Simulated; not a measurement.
## Angle-resolved view of monolayer PbBiIO2

How far below the vacuum do the levels of monolayer PbBiIO2 lie, and where along the normal do they sit? Spin–orbit coupling is left out of the bands unless a step names it.

Program: an electronic-structure code. Level of theory: DFT, LDA, plane-wave PAW, default files, scalar-relativistic. Results are calculated unless marked as measured.

### Step 1. The starting structure

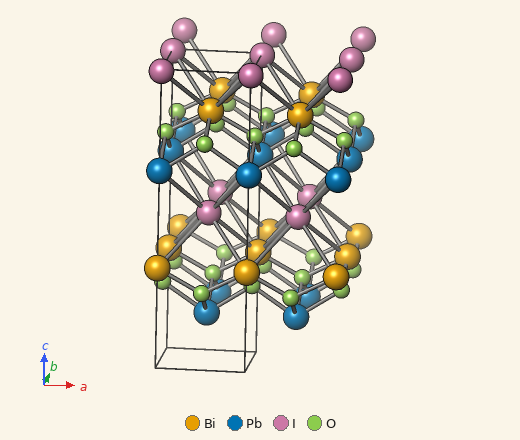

Start, viewed slightly off an axis; bismuth orange, lead blue, iodine pink, oxygen green. 2×2×1 cells are drawn. This picture shows the conventional cell, with its axes. Some periodic images of atoms are drawn too.

### Step 2. The crystal that the slab is cut from

The crystal itself, as given and without relaxation, is the reference for what the surface changes.

Contents of input.yaml:

```yaml
crystal:
  lattice:
    - [-2.036731, 2.036731, 6.94164]
    - [2.036731, -2.036731, 6.94164]
    - [2.036731, 2.036731, -6.94164]
  atoms:
    - { symbol: Bi, position: [0.334222, 0.334222, 0.0] }
    - { symbol: Pb, position: [0.659568, 0.659568, 0.0] }
    - { symbol: I, position: [0.993347, 0.993347, 0.0] }
    - { symbol: O, position: [0.256431, 0.756431, 0.5] }
    - { symbol: O, position: [0.756431, 0.256431, 0.5] }
kpoints:
  mp_grid: { grid: [10, 10, 10] }
scf:
  occupations: { method: fermi_dirac, width: 0.02 }
  n_extra_bands: 12
hamiltonian:
  xc: lda
  pseudopotentials: { kind: paw }
output:
  forces: true
  stress: true
  efg: { contact_densities: true }
  dos:
    projected: true
    de: 0.05
    e_range: [-30, 12]
    nscf_kmesh: { grid: [14, 14, 14] }
```

Started as:

```
$ dft run input.yaml --threads 2 --pin off --max-ram 4096MiB --backend cpu --events-out ev --progress --plain --runs-dir out
```

Numbers of over 12 decimals in the logs are rounded to 6 here.

Log:

```text
basis.fft_grid_basis auto: the FFT boxes are laid along the combinations [[1, 0, 1], [0, 1, 1], [0, 0, 1]] of the cell's own vectors, 4.073, 4.073 and 7.516 Å long. The dense box has 30×30×54 points. Along the cell's own vectors, as sized, it would have 54×54×54, 3.24 times as many. Of the 8 symmetry operations that the crystal satisfies within crystal.symmetry.tolerance (time reversal apart; of a slab, those that ke [...]
scf.n_extra_bands = 12 over 29 filled bands (N_el = 58.0): the run solves 41 bands
I, Pb, Bi: output.efg is read without spin–orbit coupling, which moves field gradients at and beside such atoms by some per cent and up to a factor of two; PAW files take it under magnetization.noncollinear and magnetization.spin_orbit
Engine: dft, aarch64-unknown-linux-gnu
Pseudopotentials: kind: paw
Pseudopotential: Bi, paw, valence charge 15, recommended cutoff 420 eV (normal), Bi.paw
Pseudopotential: Pb, paw, valence charge 14, recommended cutoff 420 eV (normal), Pb.paw
Pseudopotential: I, paw, valence charge 17, recommended cutoff 420 eV (normal), I.paw
Pseudopotential: O, paw, valence charge 6, recommended cutoff 420 eV (normal), O.paw
Functional definition: SPW92
  exchange = slater_x
  correlation = pw_c
Crystal: 5 atoms, lattice volume = 115.183 Å³
Basis set: ecut = 420 eV, 2251 PW (Γ), FFT grids on a1+a3, a2+a3, a3
Bands: 41, of which v1, the nominal top of the filled ones, is band 29 counted from 1 (28 counted from 0)
Symmetry: 8 space group operations
Space group: I4mm (ITA 107), of the structure as read, at distance tolerance 4.9e-5 Å
k-points: 102 of 1000 (time reversal used)
Non-local potential: Bi, projectors of the file, l = 0: 2, l = 1: 2, l = 2: 2, l = 3: 2
Non-local potential: Pb, projectors of the file, l = 0: 2, l = 1: 2, l = 2: 2, l = 3: 2
Non-local potential: I, projectors of the file, l = 0: 2, l = 1: 2, l = 2: 2, l = 3: 2
Non-local potential: O, projectors of the file, l = 0: 2, l = 1: 2, l = 2: 1
PAW form: soft (Blöchl's): semilocal exchange-correlation on the pseudo side does not see the compensation charge
PAW frozen core: Bi, regenerated for the run's functional, and the local potential with it (the file was generated under x = pbe(κ = 0.804, μ = 0.219515), c = pbe(β = 0.066725))
PAW frozen core: Pb, regenerated for the run's functional, and the local potential with it (the file was generated under x = pbe(κ = 0.804, μ = 0.219515), c = pbe(β = 0.066725))
PAW frozen core: I, regenerated for the run's functional, and the local potential with it (the file was generated under x = pbe(κ = 0.804, μ = 0.219515), c = pbe(β = 0.066725))
PAW frozen core: O, regenerated for the run's functional, and the local potential with it (the file was generated under x = pbe(κ = 0.804, μ = 0.219515), c = pbe(β = 0.066725))
PAW one-centre angular grid: Bi, 590 points (default); XC on 64 Gauss nodes
PAW one-centre angular grid: Pb, 590 points (default); XC on 64 Gauss nodes
PAW one-centre angular grid: I, 590 points (default); XC on 64 Gauss nodes
PAW one-centre angular grid: O, 110 points (default); XC on 64 Gauss nodes
Initial density: superposition of atomic densities (neutral atoms: chi_scale 0, normalization atom), corrected by the library's trained network
Initial wavefunctions: pseudopotential atomic-orbital guess
Functional: x = slater, c = lda
SCF iter   1: F=—  HF=-32154.993170 eV  |F-HF|=—  |Δ(HF+E_count)|=         —  Δρ=1.25e-2  dr2=1.74e-1  ethr=1.77e-3  ⟨swp⟩=7.9  Hψ=21753  notcnv=0  defer=112
preconditioner: auto → Resta (q_TF=auto, 2.433 Å⁻¹)  ε∞=2.7  [insulator: Δε(μ)=1.560 eV  Ē_g=18.231 eV  σ=0.020 eV  W_gap=1.00  n_scr=32 (ndim 8)  ℏωp=24.0 eV  f_vac=0.011  D(μ)=0.00/eV (n_scr^D=0)  ε∞_Penn≈2.7]
SCF iter   2: F=—  HF=-32154.966984 eV  |F-HF|=—  |Δ(HF+E_count)|=   2.62e-2  Δρ=7.62e-3  dr2=7.05e-2  ethr=3.00e-4  ⟨swp⟩=2.9  Hψ=7888  notcnv=0  defer=514
SCF iter   3: F=—  HF=-32154.954288 eV  |F-HF|=—  |Δ(HF+E_count)|=   1.27e-2  Δρ=1.98e-3  dr2=3.89e-3  ethr=1.22e-4  ⟨swp⟩=2.2  Hψ=5226  notcnv=0  defer=514
SCF iter   4: F=—  HF=-32154.953188 eV  |F-HF|=—  |Δ(HF+E_count)|=   1.10e-3  Δρ=4.79e-4  dr2=2.24e-4  ethr=6.70e-6  ⟨swp⟩=2.4  Hψ=6741  notcnv=0  defer=514
SCF iter   5: F=—  HF=-32154.953153 eV  |F-HF|=—  |Δ(HF+E_count)|=   3.58e-5  Δρ=7.85e-5  dr2=6.81e-6  ethr=3.86e-7  ⟨swp⟩=2.2  Hψ=4625  notcnv=0  defer=514
SCF iter   6: F=—  HF=-32154.953153 eV  |F-HF|=—  |Δ(HF+E_count)|=   1.21e-7  Δρ=2.18e-5  dr2=4.62e-7  ethr=1.17e-8  ⟨swp⟩=2.5  Hψ=5914  notcnv=0  defer=514
SCF iter   7: F=-32154.953153 eV  HF=-32154.953153 eV  |F-HF|=3.04e-9  |Δ(HF+E_count)|=   1.41e-7  Δρ=3.29e-6  dr2=1.57e-8  ethr=1.72e-10  ⟨swp⟩=13.3  Hψ=24587  notcnv=0
SCF 1 converged in 7 iterations: F = -32154.953153 eV  dr2 = 1.57e-8
  greatest PAW one-centre occupation: 1.000 electrons in one spin orbital (limit 2), on the I atom at site 2 (counted from 0), in its partial waves of l = 2
NSCF: frozen V_eff on 244 k-points
SCF converged after 7 iterations
Free energy (F): -32154.953153 eV
Harris-Foulkes:  -32154.953153 eV  (|F-HF|=3.04e-9)
Internal energy: -32154.953153 eV  (E = F + TS)
E sigma→0 (E₀):  -32154.953153 eV
Fermi energy:    8.473848 eV
--- Per-component energies (eV) ---
  E_band       = -525.013855
  E_kinetic    = 1123.342224
  E_local      = -5204.654633  (includes V_loc(G=0)·N_el)
  E_nonlocal   = 936.215449
  E_hartree    = 2164.293944
  E_xc         = -641.632105
  E_vxc        = -592.666202  (∫ρ·V_xc dr)
  E_paw        = -25407.293743  (= ΣΔE_a)
  E_vpaw       = -1115.849360  (= ΣTr[D̂ρ^β])
  E_aug_tail   = 0.004662  (compensation charges beyond the density's cutoff)
  E_ewald      = -5126.121410
  E_core_change = 0.892460  (= ΣΔE_core)
  E_smearing   = -0.000000  (= −TS)
  E_closure    = 0.000000  (closes the sum)
  Σ components = -32154.953153   (vs F -32154.953153, Δ=0.00e0)
--- Forces (eV/Å), atoms counted from 1 ---
  atom   1  Bi     0.00000000    -0.00000000    -0.63353147
  atom   2  Pb     0.00000000     0.00000000     0.63774268
  atom   3  I     -0.00000000     0.00000000    -0.09278333
  atom   4  O     -0.00000000     0.00000000     0.04429818
  atom   5  O      0.00000000    -0.00000000     0.04429818
  max |Σ_I F_I| component: 2.42e-5 eV/Å
--- Stress (GPa, compression-positive) ---
       -5.937428       0.000000      -0.000000
        0.000000      -5.937428       0.000000
       -0.000000       0.000000      -4.800484
  P = ⅓ Tr σ = -5.5584 GPa (-55.584 kbar)
--- PAW observables at the nuclei: V_zz in 10²¹ V/m², potentials from the cell's mean, atoms counted from 1 ---
  atom   1  Bi V_zz =    -9.917081   η = 0.0000   by run symmetry: allowed
            electrostatic potential = -17828.638466 V   contact ρ = 17837826.115638 e/Å³
  atom   2  Pb V_zz =   -13.071030   η = 0.0000   by run symmetry: allowed
            electrostatic potential = -17478.816815 V   contact ρ = 16469287.191242 e/Å³
  atom   3  I  V_zz =    +7.440178   η = 0.0000   by run symmetry: allowed
            electrostatic potential = -8891.286295 V   contact ρ = 1597657.839375 e/Å³
  atom   4  O  V_zz =    +4.546185   η = 0.5541   by run symmetry: allowed
            electrostatic potential = -625.469811 V   contact ρ = 2127.548340 e/Å³
  atom   5  O  V_zz =    +4.546185   η = 0.5541   by run symmetry: allowed
            electrostatic potential = -625.469811 V   contact ρ = 2127.548340 e/Å³
--- Band table (eV; the first three rows and the last of 102) ---
  k-point 0: bands = [... 25 lower, 6.1006, 7.1160, 7.1280, 7.1280, 9.2759, 11.9758, 12.6631, 12.6631, ... 8 higher]
  k-point 1: bands = [... 25 lower, 6.2927, 6.8409, 6.9886, 7.3068, 9.8961, 11.7636, 12.1290, 12.6652, ... 8 higher]
  k-point 2: bands = [... 25 lower, 6.4553, 6.6582, 6.9907, 7.3653, 10.1949, 11.5242, 11.8860, 12.3407, ... 8 higher]
  k-point 101: bands = [... 25 lower, 6.2922, 7.2017, 7.2632, 7.2632, 9.3559, 11.4157, 11.8175, 11.8175, ... 8 higher]
```

Wall time 81 s (2 threads of Arm Neoverse V2, shared host); peak memory 0.8 GiB.

In the SCF lines HF is the Harris–Foulkes energy and dr2 the Hartree energy of the density residual, in eV; the loop may stop once dr2 is under the threshold and the program's other checks hold. Hψ counts applications of the Hamiltonian.

This step gave:

| Quantity | Value |
| --- | --- |
| free energy | -32154.9532 eV |
| Fermi energy | 8.474 eV |
| symmetry operations | 8 |
| pressure | -5.558 GPa |
| gap on the k-mesh | 1.671 eV |
| zero of energy | valence-band maximum |
| share of occupied states in no projected shell | 0.0036 of the occupied states in the window |

The DOS has structure finer than the step of the table below, so its rows give means over 2.5 eV, whole bins alone (the curve runs from -23.7 to 10.2 eV). Peaks (eV: height): total -22.10: 60.5, -16.70: 7.50, -15.20: 42.0, -1.30: 8.68; O 2p -4.30: 3.19, -3.50: 2.85, -1.30: 4.76, -0.80: 3.25; I 5p -1.30: 2.82, -0.80: 3.93, -0.10: 2.95; I 5s -11.30: 4.19; Pb 6s -6.90: 2.06, -0.20: 0.558.

Table of DOS by E, zero at the valence-band maximum; means over each step; 7 of 11 lines; values in states/eV/cell:

```
E (eV)  total     O 2p     I 5p     I 5s    Pb 6s    Bi 6s    Bi 6p
 -20.0      0        0        0        0        0        0        0
 -17.5   1.59  0.00490   9.1e-4   2.9e-4   0.0201   0.0557   0.0891
 -15.0   4.01   0.0172   9.1e-4   9.0e-4  0.00209  0.00686   0.0145
 -12.5  0.490  0.00174  0.00171    0.438  0.00365   0.0106   0.0148
 -10.0   1.11    0.125   0.0102    0.315   0.0228    0.565  0.01000
  -7.5  0.756    0.156   0.0207  0.00500    0.513   0.0177  0.00156
  -5.0   1.02    0.579   0.0658  0.00773   0.0315   0.0132    0.233
  -2.5   3.74     2.16    0.760  0.00826   0.0436   0.0358    0.340
   0.0   2.49    0.896     1.28  0.00153    0.125   0.0581   0.0401
   2.5   1.07    0.115   0.0586  0.00916  0.00927  0.00476    0.506
   5.0   3.59    0.581    0.179   0.0138   0.0248   0.0281     1.02
   7.5   1.20   0.0396   0.0112   2.1e-4  0.00117   4.9e-4   0.0426
```

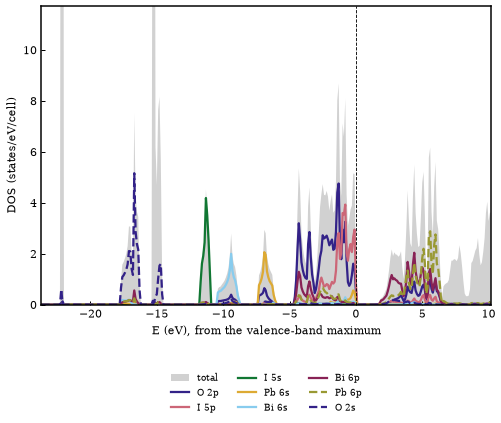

DOS, plotted against E. The peaks of deep states run off the scale.

Simulated valence spectra by photon energy, shown to 13 eV, since a deeper line would dwarf them at some energies; the 100 % can be that line's tail at the edge; this run's widths, added to any smearing of the DOS itself: Gaussian 0.15 eV, Lorentzian 0.1 eV plus 0.05 an eV of depth. The intensity by binding energy, zero at the valence-band maximum; values in % of the maximum within 13 eV:

| binding energy (eV) | 60 eV | 1486.7 eV | 9251.7 eV |
| --- | --- | --- | --- |
| -1 | 1.78 | 2.50 | 2.11 |
| 0 | 22.2 | 42.1 | 40.8 |
| 1 | 74.2 | 92.4 | 80.7 |
| 2 | 69.3 | 38.6 | 38.7 |
| 3 | 32.3 | 21.1 | 22.4 |
| 4 | 43.5 | 21.6 | 26.3 |
| 5 | 6.78 | 6.13 | 6.82 |
| 6 | 4.94 | 11.1 | 16.5 |
| 7 | 12.6 | 26.6 | 47.6 |
| 8 | 4.13 | 8.94 | 11.1 |
| 9 | 8.02 | 24.4 | 39.3 |
| 10 | 9.31 | 26.9 | 41.2 |
| 11 | 9.61 | 53.6 | 75.7 |
| 12 | 11.3 | 35.3 | 38.3 |

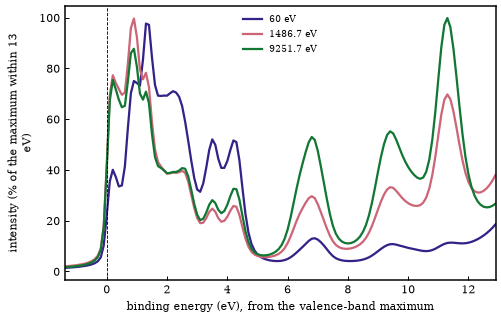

Intensity against binding energy.

The spectra weight each projected shell by its atomic cross section (Dirac–Hartree–Slater) and angular factor, for linear light with the analyser at 30° from the polarisation. Broadening, on top of any smearing of the DOS itself: a Gaussian of 0.15 eV and a Lorentzian of 0.1 eV plus 0.05 times the binding energy (full widths), Fermi edge at 300 K. Curves are cut 10 eV under the photon energy, above any shell that the free atom's threshold puts out of reach, or at the lower edge of the window: 23.7 eV at 60 eV, 23.7 eV at 1486.7 eV and 23.7 eV at 9251.7 eV. Dipole terms alone, which is rough above 3 keV; no background, satellites or final-state effects.

Share of each shell in the spectrum's area (%), by photon energy:

```
shell  60 eV  1486.7 eV  9251.7 eV
Bi 6s    0.0        1.4        4.6
Bi 6p    0.2        0.8        2.3
Bi 5d   43.4       43.5       39.7
Pb 6s    0.0        1.2        4.0
Pb 5d   36.3       39.9       34.9
 I 5s    0.3        2.5        5.8
 I 5p    0.4        5.1        5.7
 O 2s    3.1        4.6        1.8
 O 2p   16.1        0.5        0.0
```

(Continued in part 2 of 3.)

[Logs are printed without paths, hosts, clocks, repeated set-up lines and the standing remarks that a program may print on its own settings, such as how far it seeks lower states.]

[Hosts, paths, dates, database ids (printed as entryN), source tags and the programs' standing remarks are cut or masked in the printed files.]

[Maps of the electrostatic potential energy from the program leave out the sawtooth potential of an applied field or a dipole correction, so their vacuum need not be flat; work functions include it.]
